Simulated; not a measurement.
# Optical spectrum of HfO2, level by level

Aim: to see which settings the spectrum of HfO2 depends on, and what each costs.

Method: DFT, PBE, plane-wave PAW, default files, scalar-relativistic, independent-particle optical response without local fields.

## Step 1: The structure

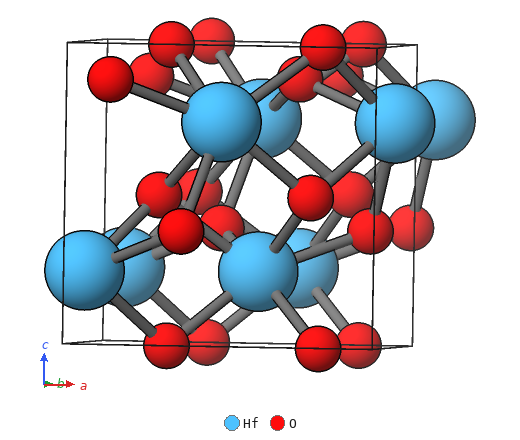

The starting structure, seen slightly off an axis (hafnium blue, oxygen red). 1×2×1 cells are drawn. Some periodic images of atoms are drawn too.

## Step 2: Spectrum

The spectrum is a sum over vertical transitions between filled and empty bands at the fixed density, so many empty bands are needed.

Contents of input.yaml:

```yaml
crystal:
  lattice:
    - [5.21946336, 0.0, 0.0]
    - [0.0, 5.00476369, 0.0]
    - [0.0, 0.0, 5.03268505]
  atoms:
    - { symbol: Hf, position: [0.966994, 0.73252082, 0.74144035] }
    - { symbol: Hf, position: [0.533006, 0.73252082, 0.24144035] }
    - { symbol: Hf, position: [0.466994, 0.26747918, 0.74144035] }
    - { symbol: Hf, position: [0.033006, 0.26747918, 0.24144035] }
    - { symbol: O, position: [0.63212745, 0.9286454, 0.87926726] }
    - { symbol: O, position: [0.86787255, 0.9286454, 0.37926726] }
    - { symbol: O, position: [0.23394852, 0.53988305, 0.49229239] }
    - { symbol: O, position: [0.26605148, 0.53988305, 0.99229239] }
    - { symbol: O, position: [0.76605148, 0.46011695, 0.99229239] }
    - { symbol: O, position: [0.73394852, 0.46011695, 0.49229239] }
    - { symbol: O, position: [0.13212745, 0.0713546, 0.87926726] }
    - { symbol: O, position: [0.36787255, 0.0713546, 0.37926726] }
kpoints:
  mp_grid: { grid: [5, 5, 5] }
scf:
  occupations: { method: fixed }
hamiltonian:
  xc: pbe
  pseudopotentials: { kind: paw }
output:
  optics:
    e_range: [0, 14]
    de: 0.05
    sigma: 0.1
    nscf_kmesh: { grid: [4, 4, 4] }
    bands: { spectra_wanted_up_to: 14 }
```

Launch:

```console
$ dft run input.yaml --threads 4 --pin off --max-ram 8192MiB --backend cpu --events-out ev --progress --plain --runs-dir out
```

Numbers of over 12 decimals in the logs are rounded to 6 here.

The log of the run:

```text
[...]
Crystal: 12 atoms, lattice volume = 131.465 Å³
Basis set: ecut = 420 eV, 2577 PW (Γ)
Bands: 92, of which v1, the nominal top of the filled ones, is band 76 counted from 1 (75 counted from 0)
[...]
Space group: Pca21 (ITA 29), of the structure as read, at distance tolerance 5.1e-5 Å
k-points: 27 of 125 (time reversal used)
[...]
preconditioner: auto → Resta (q_TF=auto, 2.795 Å⁻¹)  ε∞=5.5  [insulator: Δε(μ)=4.536 eV  Ē_g=18.277 eV  n_scr=52 (ndim 8)  ℏωp=38.9 eV  f_vac=0.038  ε∞_Penn≈5.5]
[...]
SCF 1 converged in 11 iterations: F = -67446.244942 eV  dr2 = 5.23e-12
[...]
SCF converged after 11 iterations
Free energy (F): -67446.244942 eV
[...]
Fermi energy:    15.239693 eV
[...]
(head of the table of spectra)
# eps_inf(xx yy zz) = 5.144335 5.409635 5.166044
# eps_inf_bands = all
# eps_inf_summed_bands(xx yy zz) = 4.959809 5.227312 4.981385
# eps_inf_completed(xx yy zz) = 5.144335 5.409635 5.166044
# k_sum = mesh_cells
# eps2_relative_error = 0.0013
# eps_inf_relative_error = 0.0040
# f_sum_n_eff(xx yy zz) = 67.191698 67.436532 67.209116 of n_electrons = 152.000000
# f_sum_n_eff_momentum_only(xx yy zz) = 60.668518 60.779527 60.731152
# n_bands = 125
# n_bands_set_by = photon_energy
# valid_up_to_ev = 23.535390
# evaluated_top_ev = 85.650000
# all_electron_strengths = true
# band_completion = completed
# lanczos_steps = 9
# wanted_up_to_ev = 14.000000
# change_inside_cells = 0.0012 (estimated)
```

Run time: 94 s. Hardware: 4 threads of Intel Xeon Platinum 8375C at 2.90GHz (Ice Lake), shared host; peak memory 2.8 GiB; 4.9 min of CPU time.

Read-outs, printed or worked out from the files:

| Quantity | Value |
| --- | --- |
| electronic dielectric constant ε∞, mean over x, y and z (by symmetry where fewer were run) | 5.240 |
| absorption onset, first axis (α over 10⁴ cm⁻¹, or the direct gap if that lies higher) | 4.844 eV |
| main peak of Im epsilon, first axis | 9.355 eV |
| least direct gap on the mesh | 4.682 eV |
| bands summed | 125 |
| spectra valid up to | 23.54 eV |
| program's estimate of the k-sum error in Im epsilon | 0.13 % |
| electrons in the f-sum | 67.19 |

The Im ε has structure finer than the step of the table below, so its rows give means over 1 eV, whole bins alone (the curve runs from 0 to 14 eV). Peaks (eV: height): E ∥ x 6.7: 6.39, 7.7: 6.72, 9.3: 8.75; E ∥ y 5.8: 6.71, 7.6: 9.05, 9.2: 6.98, 10.2: 7.18; E ∥ z 7.6: 7.96, 8.3: 7.34, 10.2: 8.11.

Im ε against photon energy; means over each step:

```csv
photon energy (eV),E ∥ x,E ∥ y,E ∥ z
4,0,0,0
5,1.04,1.45,1.15
6,4.44,5.81,4.05
7,5.86,6.87,6.29
8,6.18,7.60,6.96
9,7.32,6.49,6.64
10,7.23,6.32,7.85
11,5.44,5.14,5.83
12,3.31,3.65,3.12
13,2.02,1.94,1.67
```

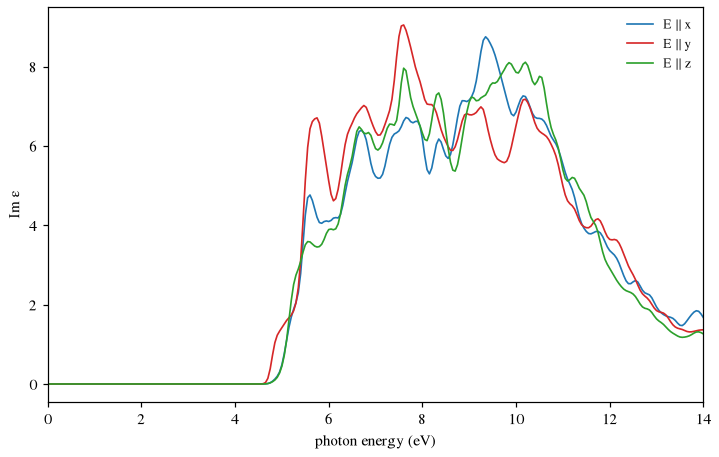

Im ε, plotted against photon energy.

## Step 3: Functional LDA

The cell stays as it is, so only the potential changes with the functional.

This step: DFT, LDA, plane-wave PAW, default files, scalar-relativistic, independent-particle optical response without local fields.

input.yaml, as its differences from that of step 2:

```diff
@@ -23,3 +23,3 @@
 hamiltonian:
-  xc: pbe
+  xc: lda
   pseudopotentials: { kind: paw }
```

The log of the run:

```text
[...]
Crystal: 12 atoms, lattice volume = 131.465 Å³
Basis set: ecut = 420 eV, 2577 PW (Γ)
Bands: 92, of which v1, the nominal top of the filled ones, is band 76 counted from 1 (75 counted from 0)
[...]
k-points: 27 of 125 (time reversal used)
[...]
SCF 1 converged in 12 iterations: F = -66372.432576 eV  dr2 = 2.49e-12
[...]
SCF converged after 12 iterations
Free energy (F): -66372.432576 eV
[...]
Fermi energy:    14.837847 eV
[...]
(head of the table of spectra)
# eps_inf(xx yy zz) = 5.317570 5.605267 5.342657
# eps_inf_bands = all
# eps_inf_summed_bands(xx yy zz) = 5.133056 5.422858 5.157874
# eps_inf_completed(xx yy zz) = 5.317570 5.605267 5.342657
# k_sum = mesh_cells
# eps2_relative_error = 0.0014
# eps_inf_relative_error = 0.0040
# f_sum_n_eff(xx yy zz) = 67.295494 67.528056 67.296985 of n_electrons = 152.000000
# f_sum_n_eff_momentum_only(xx yy zz) = 61.002403 61.103859 61.053005
# n_bands = 125
# n_bands_set_by = photon_energy
# valid_up_to_ev = 23.322607
# evaluated_top_ev = 85.350000
# all_electron_strengths = true
# band_completion = completed
# lanczos_steps = 9
# wanted_up_to_ev = 14.000000
# change_inside_cells = 0.0012 (estimated)
```

Wall time 96 s (4 threads); peak memory 2.9 GiB; 5 min of CPU time.

This step gave:

| Quantity | Value |
| --- | --- |
| electronic dielectric constant ε∞, mean over x, y and z (by symmetry where fewer were run) | 5.422 |
| absorption onset, first axis (α over 10⁴ cm⁻¹, or the direct gap if that lies higher) | 4.665 eV |
| main peak of Im epsilon, first axis | 9.247 eV |
| least direct gap on the mesh | 4.504 eV |
| spectra valid up to | 23.32 eV |
| program's estimate of the k-sum error in Im epsilon | 0.14 % |
| electrons in the f-sum | 67.30 |

The Im ε, E ∥ x has structure finer than the step of the table below, so its rows give means over 1 eV, whole bins alone (the curve runs from 0 to 14 eV). Peaks (eV: height): base run 6.7: 6.39, 7.7: 6.72, 9.3: 8.75; functional LDA 6.5: 6.60, 7.5: 6.85, 9.2: 8.74.

The runs together, line E ∥ x. The Im ε, E ∥ x by photon energy; means over each step:

```csv
photon energy (eV),base run,functional LDA
4,0,3.3e-4
5,1.04,1.94
6,4.44,4.82
7,5.86,6.09
8,6.18,6.14
9,7.32,7.61
10,7.23,7.17
11,5.44,5.26
12,3.31,3.27
13,2.02,2.02
```

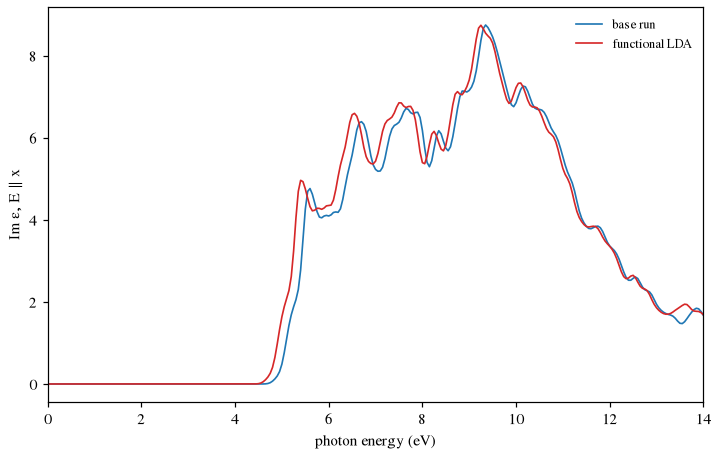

Im ε, E ∥ x against photon energy.

ε∞ goes from 5.24 to 5.42, the least direct gap goes from 4.68 to 4.50 eV, the onset goes from 4.84 to 4.66 eV and the main peak goes from 9.35 to 9.25 eV, at about the same cost.

## Step 4: Functional r2SCAN

r2SCAN is a meta-GGA; through the kinetic-energy density it tends to open gaps somewhat over a GGA.

This step: DFT, r2SCAN, plane-wave PAW, default files, scalar-relativistic, independent-particle optical response without local fields.

input.yaml, as its differences from that of step 3:

```diff
@@ -23,3 +23,3 @@
 hamiltonian:
-  xc: lda
+  xc: r2scan
   pseudopotentials: { kind: paw }
```

The log of the run:

```text
[...]
Crystal: 12 atoms, lattice volume = 131.465 Å³
Basis set: ecut = 500 eV, 3319 PW (Γ), exchange–correlation on 160×160×160 points (64 copies of the dense FFT grid, shifted against one another)
Bands: 92, of which v1, the nominal top of the filled ones, is band 76 counted from 1 (75 counted from 0)
[...]
k-points: 27 of 125 (time reversal used)
[...]
SCF 1 converged in 12 iterations: F = -67505.464233 eV  dr2 = 1.12e-12
[...]
SCF converged after 12 iterations
Free energy (F): -67505.464233 eV
[...]
Fermi energy:    14.847679 eV
[...]
(head of the table of spectra)
# eps_inf(xx yy zz) = 4.688324 4.915769 4.710128
# eps_inf_bands = all
# eps_inf_summed_bands(xx yy zz) = 4.503855 4.733457 4.525795
# eps_inf_completed(xx yy zz) = 4.688324 4.915769 4.710128
# k_sum = mesh_cells
# eps2_relative_error = 0.0016
# eps_inf_relative_error = 0.0040
# f_sum_n_eff(xx yy zz) = 69.332218 69.589291 69.374880 of n_electrons = 152.000000
# f_sum_n_eff_momentum_only(xx yy zz) = 58.148643 58.259048 58.225407
# n_bands = 125
# n_bands_set_by = photon_energy
# valid_up_to_ev = 24.663969
# evaluated_top_ev = 88.400000
# all_electron_strengths = true
# band_completion = completed
# lanczos_steps = 10
# wanted_up_to_ev = 14.000000
# change_inside_cells = 0.0011 (estimated)
```

Run time: 2.3 min. Hardware: 4 threads; peak memory 3.4 GiB; 7.6 min of CPU time.

Read-outs, printed or worked out from the files:

* electronic dielectric constant ε∞, mean over x, y and z (by symmetry where fewer were run): 4.771
* absorption onset, first axis (α over 10⁴ cm⁻¹, or the direct gap if that lies higher): 5.367 eV
* main peak of Im epsilon, first axis: 9.986 eV
* least direct gap on the mesh: 5.208 eV
* spectra valid up to: 24.66 eV
* program's estimate of the k-sum error in Im epsilon: 0.16 %
* electrons in the f-sum: 69.33

The runs together, line E ∥ x. Im ε, E ∥ x against photon energy; read off at these points:

```csv
photon energy (eV),base run,functional r2SCAN
4.50,1.8e-5,0
5.00,0.485,0
5.50,4.26,0.323
5.60,4.76,0.787
6.00,4.09,3.29
6.50,5.58,3.60
6.70,6.39,3.67
7.00,5.23,4.75
7.50,6.38,4.76
7.65,6.72,4.62
8.00,6.18,5.72
8.50,5.75,5.91
9.00,7.15,5.40
9.35,8.75,6.18
9.50,8.46,6.68
10.00,6.85,8.29
10.50,6.69,6.36
11.00,5.54,6.44
11.50,3.84,5.61
12.00,3.36,3.94
12.50,2.57,3.53
13.00,1.94,2.51
13.50,1.48,2.14
14.00,1.68,1.60
```

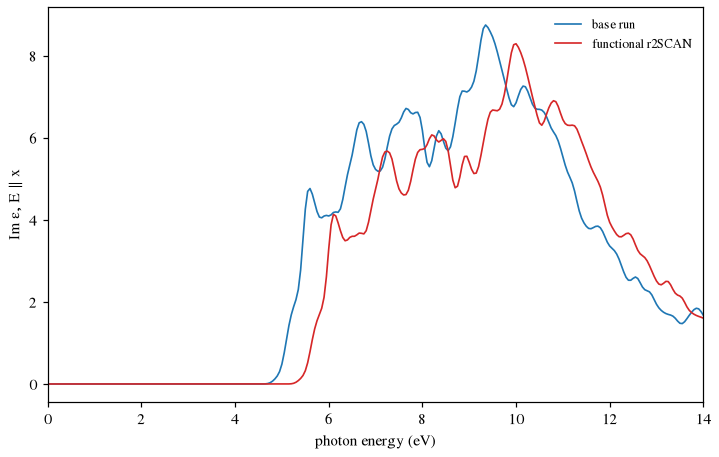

Im ε, E ∥ x, plotted against photon energy.

ε∞ goes from 5.24 to 4.77, the least direct gap goes from 4.68 to 5.21 eV, the onset goes from 4.84 to 5.37 eV and the main peak goes from 9.35 to 9.99 eV, at 1.4 times the base run's time.

## Step 5: Static response with local fields, r2SCAN

A static field by perturbation theory: the induced potential is included, and the Born charges come with it.

This step: DFT, r2SCAN, plane-wave PAW, default files, scalar-relativistic, static field response by perturbation theory with local fields.

input.yaml, as its differences from that of step 4:

```diff
@@ -25,8 +25,2 @@
   pseudopotentials: { kind: paw }
-output:
-  optics:
-    e_range: [0, 14]
-    de: 0.05
-    sigma: 0.1
-    nscf_kmesh: { grid: [4, 4, 4] }
-    bands: { spectra_wanted_up_to: 14 }
+dielectric: {}
```

The log of the run:

```text
[...]
Crystal: 12 atoms, lattice volume = 131.465 Å³
Basis set: ecut = 500 eV, 3319 PW (Γ), exchange–correlation on 160×160×160 points (64 copies of the dense FFT grid, shifted against one another)
Bands: 92, of which v1, the nominal top of the filled ones, is band 76 counted from 1 (75 counted from 0)
[...]
k-points: 63 of 125 (irreducible under 1 space group operation, time reversal used)
[...]
SCF 1 converged in 11 iterations: F = -67505.464233 eV  dr2 = 7.52e-12
[...]
DFPT response loops at Γ: preconditioner auto → none (the input reference at scf.mixing.eps_inf says where Resta's filter doesn't serve); β = 0.50; Broyden in place of MSR1
[...]
Bands: 77, of which v1, the nominal top of the filled ones, is band 76 counted from 1 (75 counted from 0)
k-points: 27 of 216 (time reversal used)
[...]
SCF 1 converged in 6 iterations: F = -67505.079491 eV  dr2 = 7.22e-9
[...]
SCF converged after 11 iterations
Free energy (F): -67505.464233 eV
[...]
Fermi energy:    14.847678 eV
[...]
ε∞ (high-frequency dielectric tensor):
[...]
solved inside a basis spanned on kpoints, on 6×6×6 k-points, taken by the longest dipole's decay: ε∞ is read to err by 1.8e-2, Z* by 1.5e-1 e (field_mesh: kpoints solves on kpoints); Z* is corrected for what the basis lacks
```

It took 4.7 min on 4 threads; peak memory 4.8 GiB; 18 min of CPU time.

Numbers from this step:

```
electronic dielectric constant ε∞, mean over x, y and z (by symmetry where fewer were run) : 4.704
```

ε∞ with local fields:

```
4.63 0.00 0.00
0.00 4.84 0.00
0.00 0.00 4.64
```

Diagonal elements. Born, by row:

```csv
atom,Z*xx (e),Z*yy (e),Z*zz (e)
Hf1,5.167,5.463,5.019
Hf2,5.167,5.463,5.019
Hf3,5.167,5.463,5.019
Hf4,5.167,5.463,5.019
O5,-2.485,-2.943,-2.492
O6,-2.485,-2.943,-2.492
O7,-2.682,-2.52,-2.527
O8,-2.682,-2.52,-2.527
O9,-2.682,-2.52,-2.527
O10,-2.682,-2.52,-2.527
O11,-2.485,-2.943,-2.492
O12,-2.485,-2.943,-2.492
```

The principal values of the ε∞ with local fields are 4.63, 4.64 and 4.84.

## Step 6: The ladder

Missteps, static runs and runs along another axis are left out of this table.

Times are for 4 threads of Intel Xeon Platinum 8375C at 2.90GHz (Ice Lake), shared host. The series side by side:

```csv
no.,run,"electronic dielectric constant ε∞, mean over x, y and z (by symmetry where fewer were run)",least direct gap on the mesh (eV),"absorption onset, first axis (α over 10⁴ cm⁻¹, or the direct gap if that lies higher) (eV)","main peak of Im epsilon, first axis (eV)",time,memory (GiB)
1,spectrum,5.240,4.682,4.844,9.355,94 s,2.8
2,functional LDA,5.422,4.504,4.665,9.247,96 s,2.9
3,functional r2SCAN,4.771,5.208,5.367,9.986,2.3 min,3.4
```

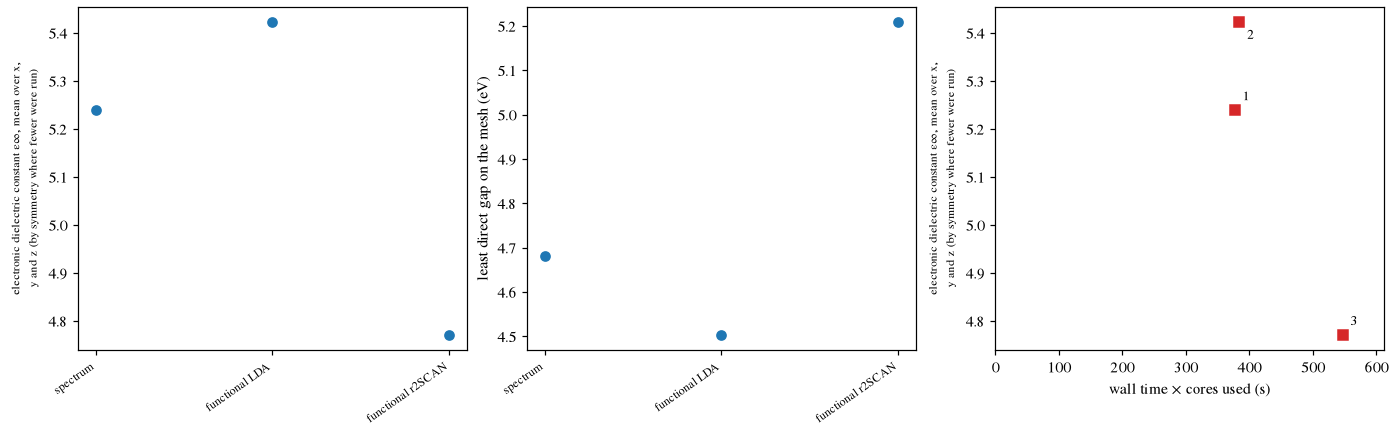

The series as plots; the last panel sets the first result against cost, with the runs numbered as in the table.

## Step 7: Results

| Quantity | Value |
| --- | --- |
| electronic dielectric constant ε∞, mean over x, y and z (by symmetry where fewer were run) (independent particles) | 5.24 |
| absorption onset, first axis (α over 10⁴ cm⁻¹, or the direct gap if that lies higher) | 4.84 eV |
| main peak of Im epsilon, first axis | 9.35 eV |
| electronic dielectric constant ε∞, mean over x, y and z (by symmetry where fewer were run) (static response with local fields, r2SCAN) | 4.70 |

**Reading.** ε∞ moves most in “functional r2SCAN” (-9 %) and “functional LDA” (+3 %). The absorption coefficient passes 10⁴ cm⁻¹ at 4.84 eV, in the ultraviolet, so the visible is passed. Across the runs of step 6 the electronic dielectric constant ε∞, mean over x, y and z (by symmetry where fewer were run) runs from 4.77 (functional r2SCAN) to 5.42 (functional LDA). In the base spectrum excitons and phonon-assisted transitions are missing, and so are local fields; PBE gaps are as a rule too small, which pulls the onset down and ε∞ up. In the base run ε includes the program's bounded estimate of what the bands above those summed add. Spin-orbit coupling is left out although heavy atoms are present.

[Logs are printed without paths, hosts, clocks, repeated set-up lines and the standing remarks that a program may print on its own settings, such as how far it seeks lower states.]

[Hosts, paths, dates, database ids (printed as entryN), source tags and the programs' standing remarks are cut or masked in the printed files.]
